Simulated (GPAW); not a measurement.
# Energy-loss spectra of KF (Carobbiite) at finite momentum

Aim: the loss function of KF (Carobbiite) against energy and momentum transfer, as electron energy-loss or inelastic X-ray scattering sees it.

Calculated with GPAW 26.7.0; DFT, PBE, plane-wave PAW (GPAW data sets), scalar-relativistic, RPA, finite momentum transfer.

### 1. The starting structure

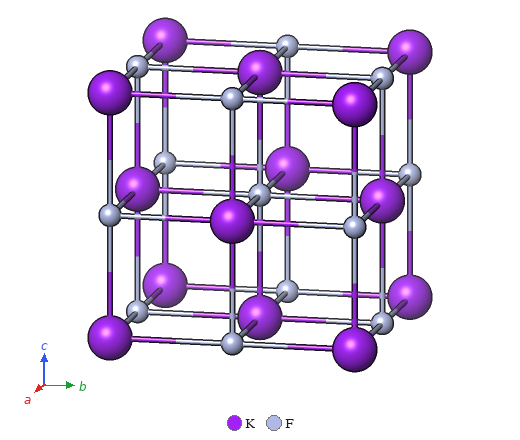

The cell as given, slightly off an axis (potassium purple, fluorine light blue). This picture shows the conventional cell, with its axes. Some periodic images of atoms are drawn too.

Structure file:

```cif
data_structure
_symmetry_space_group_name_H-M 'P 1'
_symmetry_Int_Tables_number 1
_cell_length_a 3.7786
_cell_length_b 3.7786
_cell_length_c 3.7786
_cell_angle_alpha 60.000
_cell_angle_beta 60.000
_cell_angle_gamma 60.000
_cell_volume 38.15
loop_
_atom_site_label
_atom_site_type_symbol
_atom_site_fract_x
_atom_site_fract_y
_atom_site_fract_z
_atom_site_occupancy
K1 K 0.00000 0.00000 0.00000 1
F2 F 0.50000 0.50000 0.50000 1
```

### 2. Ground state

The self-consistent density comes first; it also tells whether there is a gap, which decides the occupations and the need for a Drude term.

This step: DFT, PBE, plane-wave PAW (GPAW data sets), scalar-relativistic, ground state (GPAW 26.7.0).

The input, gs.py:

```python
from ase import Atoms
from ase.dft.bandgap import bandgap
from gpaw import GPAW, PW, FermiDirac

atoms = Atoms(['K', 'F'],
              cell=[[0.000000000000, 2.671850000000, 2.671850000000],
                    [2.671850000000, 0.000000000000, 2.671850000000],
                    [2.671850000000, 2.671850000000, 0.000000000000]],
              scaled_positions=[[0.000000000000, 0.000000000000, 0.000000000000],
                                [0.500000000000, 0.500000000000, 0.500000000000]],
              pbc=[True, True, True])
atoms.calc = GPAW(mode=PW(500), xc='PBE', kpts={'size': (7, 7, 7), 'gamma': True},
                  occupations=FermiDirac(0.05), maxiter=150, txt='gs.txt')
print('energy (eV)', atoms.get_potential_energy())
print('Fermi level (eV)', atoms.calc.get_fermi_level())
print('valence electrons', atoms.calc.get_number_of_electrons())
print('gap (eV)', bandgap(atoms.calc, output=None)[0])
print('direct gap (eV)', bandgap(atoms.calc, direct=True, output=None)[0])
atoms.calc.write('gs.gpw')
```

Command:

```
> OMP_NUM_THREADS=1 python gs.py
```

Numbers of over 12 decimals in the logs are rounded to 6 here.

Log:

```text
__  _  _
 | _ |_)|_||  |
 |__||  | ||/\| - 26.7.0

Versions:
  Python: 3.12.14
  ASE:    3.29.0
  Numpy:  2.5.5
  Scipy:  1.18.1
  Libxc:  7.0.0

Input parameters:
  mode=PW(ecut=500.0),
  kpts=MonkhorstPack(size=(7, 7, 7), gamma=True),
  maxiter=150,
  occupations=Occupations(name='fermi-dirac', width=0.05, fixmagmom=False),
  xc=XC(name='PBE')

Diagonalizing LCAO Hamiltonian
Converting LCAO to pw mode

[...]
|          1 |       -19.028 |     2.000 |
|          2 |        -9.732 |     2.000 |
[...]
|          7 |        -0.349 |     2.000 |
|          8 |         5.827 |     0.000 |

Gap: 6.176 eV
Transition (v -> c):
  (s=0, k=0, n=7, [0.00, 0.00, 0.00]) -> (s=0, k=0, n=8, [0.00, 0.00, 0.00])
No difference between direct/indirect transitions

--- standard output ---
energy (eV) -8.312970
Fermi level (eV) 1.445678
valence electrons 16.0
gap (eV) 6.175882
direct gap (eV) 6.175882
[key lines of the parts left out:]
Converged in 9 steps
Free energy:      -8.312970
dipole moment: (-19.464369, -19.464369, -19.464369)  # |e|*Ang
```

It took 3.5 s on 1 thread of Arm Neoverse V2, shared host; peak memory 0.13 GiB.

This step gave:

```
energy                 : -8.313 eV
Fermi energy           : 1.446 eV
gap on the k-mesh      : 6.176 eV
direct gap on the mesh : 6.176 eV
electrons              : 16
```

There is a gap, 6.18 eV on this mesh (points off the mesh can give less).

### 3. Bands for the response

The response needs many more empty bands than the density does.

This step: DFT, PBE, plane-wave PAW (GPAW data sets), scalar-relativistic, bands at fixed density (GPAW 26.7.0).

The input, nscf.py:

```python
from ase.dft.bandgap import bandgap
from gpaw import GPAW, FermiDirac

calc = GPAW('gs.gpw').fixed_density(kpts={'size': (11, 11, 11), 'gamma': True}, nbands=44, convergence={'bands': 38},
                                    occupations=FermiDirac(0.001), txt='nscf.txt')
print('gap (eV)', bandgap(calc, output=None)[0])
print('direct gap (eV)', bandgap(calc, direct=True, output=None)[0])
print('top band over the Fermi level (eV)', min(calc.get_eigenvalues(kpt=k)[37] for k in range(len(calc.get_ibz_k_points()))) - calc.get_fermi_level())
calc.write('full.gpw', mode='all')
```

Command:

```
> OMP_NUM_THREADS=1 python nscf.py
```

Log:

```text
Diagonalizing LCAO Hamiltonian
Converting LCAO to pw mode
convergence criteria:
- Maximum integral of absolute [eigenst]ate change: 4e-08 eV^2 / valence electron
maximum number of iterations: 150

SCF iterations
|iter     |      energy | eigst |  dens |
|iter:   1||             | +3.77 |       |
|iter:   2||             | +2.41 |       |
|iter:   3||             | +1.32 |       |
[...]
|iter:  14||             | -6.39 |       |
|iter:  15||             | -7.13 |       |
|iter:  16||             | -7.76c|       |
SCF steps: 16
  __  _  _
 | _ |_)|_||  |
 |__||  | ||/\| - 26.7.0

Versions:
  Python: 3.12.14
  ASE:    3.29.0
  Numpy:  2.5.5
  Scipy:  1.18.1
  Libxc:  7.0.0

Input parameters:
  mode=PW(ecut=500.0),
  convergence={'bands': 38},
  gpts=array([20, 20, 20]),
  kpts=MonkhorstPack(size=(11, 11, 11), gamma=True),
  maxiter=150,
  nbands=44,
  occupations=Occupations(name='fermi-dirac', width=0.001, fixmagmom=False),
  parallel={},
  xc=XC(name='PBE')

--- standard output ---
gap (eV) 6.175882
direct gap (eV) 6.175882
top band over the Fermi level (eV) 43.735208
```

The job ended after 43 s (1 thread; peak memory 0.18 GiB).

### 4. Loss at finite momentum

The inverse dielectric function at finite momentum is what electrons and inelastic X-rays measure.

This step: DFT, PBE, plane-wave PAW (GPAW data sets), scalar-relativistic, RPA, finite momentum transfer (GPAW 26.7.0).

The input, eels.py:

```python
import numpy as np
from gpaw.response.df import DielectricFunction

df = DielectricFunction('full.gpw', frequencies={'type': 'nonlinear', 'domega0': 0.03, 'omega2': 8},
                        ecut=50,
                        eta=0.15,
                        nbands=38,
                        txt='df.txt')
for i, q_c in enumerate([[0.0909090909, 0.0000000000, 0.0000000000], [0.1818181818, 0.0000000000, 0.0000000000], [0.2727272727, 0.0000000000, 0.0000000000], [0.3636363636, 0.0000000000, 0.0000000000], [0.4545454545, 0.0000000000, 0.0000000000]]):
    df.get_eels_spectrum(xc='RPA', q_c=np.array(q_c), filename=f'eels_{i}.csv')
```

Command:

```
> OMP_NUM_THREADS=1 python eels.py
```

Log:

```text
Using integrator: PointIntegrator
NonLinearFrequencyDescriptor(from 0.000 to 78.754 eV, 518 points)
Nonperiodic BCs:  [False False False]
Using integrator: PointIntegrator
NonLinearFrequencyDescriptor(from 0.000 to 78.754 eV, 518 points)
Nonperiodic BCs:  [False False False]

Calculating chi0 body with:
    Ground state adapter containing:
    Number of spins: 1
    Number of kpoints: 1331
    Number of irreducible kpoints: 56
    Number of completely occupied states: 8
    Number of partially occupied states: 8

    Linear response parametrization:
    q_c: [0.0909090909, 0.0, 0.0]
    Number of frequency points: 518
    Planewave cutoff: 50.0
    Number of bands: 38
    Number of planewaves: 27
    Broadening (eta): 0.15

Integrating chi0 body.

Symmetries of q_c:
    Direct symmetries (Uq -> q): 6
    Indirect symmetries (TUq -> q): 0
In total 6 allowed symmetries.

286 groups of equivalent kpoints. 78.512397% reduction.

Integral kind: spectral function
```

Run time: 39 s. Hardware: 1 thread; peak memory 0.22 GiB.

Read-outs, printed or worked out from the files:

- centre of weight of the strongest loss peak in the window: 30.18 eV

The loss function −Im 1/ε(q,E) has structure finer than the step of the table below, so its rows give means over 2.5 eV, whole bins alone (the curve runs from 0 to 36 eV). Peaks (eV: height): q = 0.19 Å⁻¹ 13.69: 0.488, 19.94: 0.521, 30.07: 2.04, 32.32: 1.28; q = 0.37 Å⁻¹ 13.69: 0.468, 19.94: 0.514, 30.07: 1.99, 32.32: 1.28; q = 0.56 Å⁻¹ 13.69: 0.433, 19.94: 0.502, 30.07: 1.82, 32.32: 1.15; q = 0.74 Å⁻¹ 19.94: 0.476, 30.07: 1.62, 32.32: 1.01, 35.03: 0.866; q = 0.93 Å⁻¹ 19.94: 0.437, 30.07: 1.42, 32.32: 0.909, 35.03: 0.822.

The momentum lies along (-0.58, 0.58, 0.58). Loss function −Im 1/ε(q,E) against energy loss; means over each step:

| energy loss (eV) | q = 0.19 Å⁻¹ | q = 0.37 Å⁻¹ | q = 0.56 Å⁻¹ | q = 0.74 Å⁻¹ | q = 0.93 Å⁻¹ |
| --- | --- | --- | --- | --- | --- |
| 2.5 | 0.00131 | 0.00123 | 0.00115 | 0.00105 | 9.4e-4 |
| 5.0 | 0.00559 | 0.00462 | 0.00388 | 0.00327 | 0.00279 |
| 7.5 | 0.0788 | 0.0704 | 0.0610 | 0.0495 | 0.0385 |
| 10.0 | 0.243 | 0.229 | 0.219 | 0.205 | 0.187 |
| 12.5 | 0.334 | 0.313 | 0.298 | 0.272 | 0.244 |
| 15.0 | 0.291 | 0.289 | 0.279 | 0.262 | 0.241 |
| 17.5 | 0.212 | 0.210 | 0.209 | 0.204 | 0.195 |
| 20.0 | 0.352 | 0.348 | 0.345 | 0.334 | 0.317 |
| 22.5 | 0.239 | 0.235 | 0.229 | 0.222 | 0.215 |
| 25.0 | 0.289 | 0.297 | 0.306 | 0.319 | 0.328 |
| 27.5 | 0.679 | 0.692 | 0.679 | 0.659 | 0.628 |
| 30.0 | 1.19 | 1.20 | 1.11 | 1.02 | 0.929 |
| 32.5 | 0.932 | 0.949 | 0.884 | 0.809 | 0.743 |

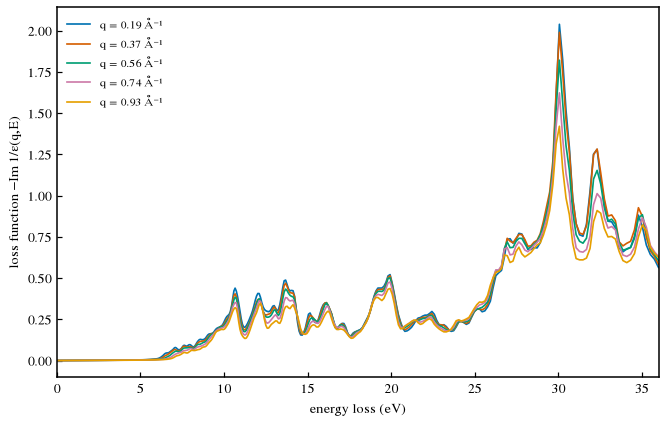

Loss function −Im 1/ε(q,E), plotted against energy loss.

### 5. What came out

```json
{
  "centre of weight of the strongest loss peak in the window (loss at finite momentum, q = 0.18 per Å)": "30.2 eV"
}
```

What this shows: At q = 0.19 Å⁻¹ the loss function has distinct maxima near 19.9 eV, 30.1 eV, 32.2 eV and 34.8 eV. Loss at finite momentum: the centre of weight of the main loss peak, taken over the points above half height, moves from 30.2 eV at q = 0.19 Å⁻¹ to 30.1 eV at 0.74 Å⁻¹. Heights and fine structure depend on the k-mesh and the broadening typed. The window ends at 36 eV, and stronger loss can lie above it. Excitons are missing, and the PBE gap sets the onset of loss too low as a rule.

[Machine, clock and banner lines and Python warnings are left out of the logs.]

[Logs are printed without paths, hosts, clocks, repeated set-up lines and the standing remarks that a program may print on its own settings, such as how far it seeks lower states.]

[Hosts, paths, dates, database ids (printed as entryN), source tags and the programs' standing remarks are cut or masked in the printed files.]
